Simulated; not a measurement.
# Band structure of NbP, by element

NbP (space group I4₁md, No. 109), with a = 3.350 Å and c = 11.480 Å. Computed with PBE+U (a plane-wave cutoff of 420 eV and 10 × 10 × 10 k-points). The size of the dots shows how much of each state lies on each element, as shares of the weight projected on atoms.

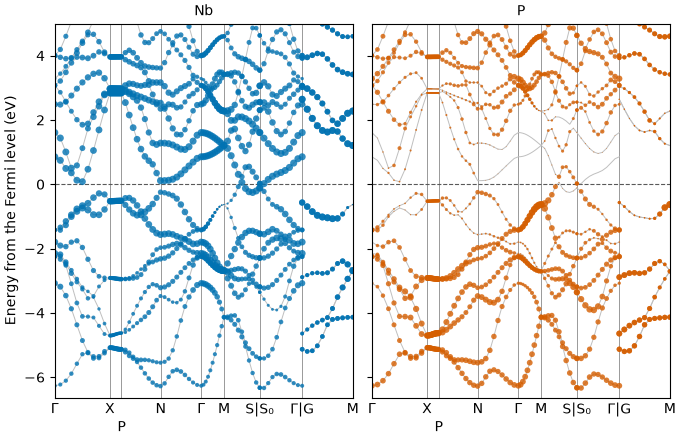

Within 0.3 eV of the Fermi level the states on these lines have 86 % of their weight on Nb and 14 % on P.

Measured cost: 24 s on 4 threads of Arm Neoverse V2, shared host (SCF, bands and DOS, PBE+U, NbP, 4 atoms, k-mesh 10×10×10, cutoff 420 eV, dense mesh 18×18×18).
